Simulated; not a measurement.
# Monolayer AsP as photoemission might map it

A single sheet of AsP, cut from the crystal (space group C2/m), with relaxed atoms (a = 3.520 Å and b = 4.134 Å in the plane). On the left, the states along lines of the zone; on the right, cuts at fixed wave vector, each scaled to its own maximum. Taken from a PBEsol calculation by the program (a plane-wave cutoff of 420 eV and 8 × 6 × 1 k-points). Zero is the Fermi level.

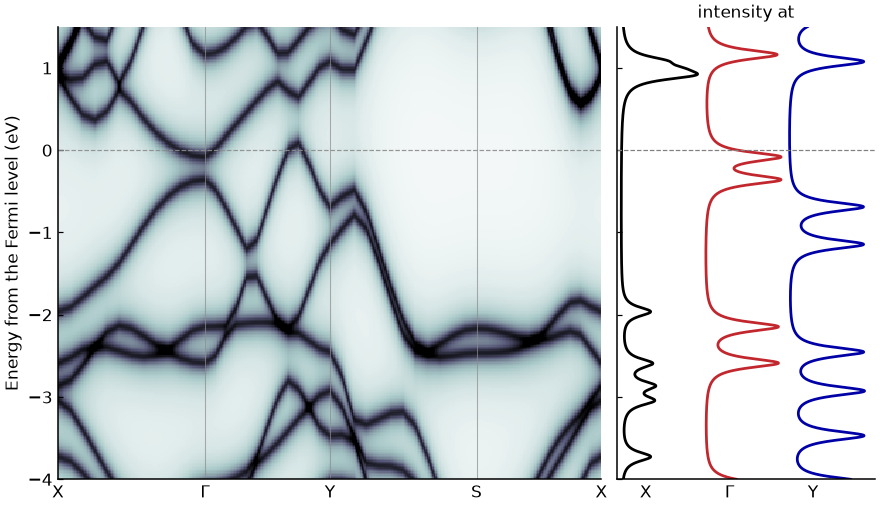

Bands cross the Fermi level on this path, so the sheet is a metal in this calculation. The curve at Γ has its uppermost filled peaks at −0.08 and −0.36 eV.

For this picture levels are drawn 140 meV wide (full width at half height), and joined by number between the computed points, so a crossing can look like a narrow gap; dark means much weight. Intensities here are pure spectral weight; light polarisation and matrix elements would change them. Photoemission itself sees only the part below zero. Whether AsP takes this crystal structure at room conditions isn't tested here. Spin–orbit coupling is left out.

Run time: 10 s on 2 threads of Arm Neoverse V2, shared host (SCF, states at listed k-points, fields at the nuclei and DOS, PBEsol, AsP, 4 atoms, k-mesh 8×6×1, cutoff 420 eV).
